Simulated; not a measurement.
GaN (F-43m): least direct gap against volume

The cell of GaN (F-43m) is scaled evenly and the response computed anew at each volume, on one mesh.

The structure is cubic, space group F-43m (No. 216). The conventional cell has a = 4.507 Å, b = 4.507 Å, c = 4.507 Å, α = 90.00°, β = 90.00°, γ = 90.00°. Ga on site a has 4 N at 1.95 Å as nearest neighbours. Around N on site d lie 4 Ga at 1.95 Å.

Method: PBE, independent particles, k-mesh 10×10×10 with interpolation inside its cells, Gaussian parameter 0.1 eV.

Launch of the response step: `dft run input.yaml --threads 4 --pin off --max-ram 8192MiB --backend cpu --events-out ev --progress --plain --runs-dir out`. The series took 57 s in all, on 4 threads of Intel(R) Xeon(R) Processor @ 2.50GHz (Skylake/Cascade Lake) (shared host).

```
V/V₀  V (Å³, primitive cell)  least direct gap (eV)
0.94                   21.51                  2.112
0.96                   21.97                  1.977
0.98                   22.43                  1.844
1.00                   22.89                  1.717
1.02                   23.35                      ?
1.04                   23.80                  1.466
1.06                   24.26                  1.344
```

For small changes the quantity should be close to linear in ln V.

Working, on the rows shown:

| x = ln(V/V₀) | y = least direct gap |
| --- | --- |
| -0.0618754 | 2.112 |
| -0.040822 | 1.977 |
| -0.0202027 | 1.844 |
| 0 | 1.717 |
| 0.0392207 | 1.466 |
| 0.0582689 | 1.344 |

Means: x̄ = -0.0042351, ȳ = 1.7433. Σ(x − x̄)(y − ȳ) = -0.06853, Σ(x − x̄)² = 0.01073. Slope = -0.06853 / 0.01073 = -6.387; intercept = ȳ − slope · x̄ = 1.7163. The line misses the rows shown by at most 0.0013 eV.

Fill in the last column of the withheld row.

At x = 0.019803 the line gives y = 1.5898 eV. The run gave 1.590 eV, so the interpolation holds to the digits printed.

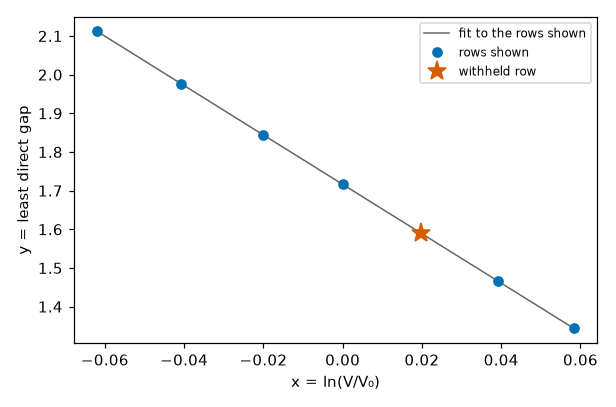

Between the rows on either side of x = 0 the slope is (1.59 − 1.844) / (0.019803 − (-0.020203)) = -6.349. That is a volume deformation potential of -6.3 eV: the least direct gap on this mesh widens by 63 meV for each per cent of compression. PBE gaps are as a rule too small. Spin-orbit coupling is left out.

[Logs are printed without paths, hosts, clocks, repeated set-up lines and the standing remarks that a program may print on its own settings, such as how far it seeks lower states.]
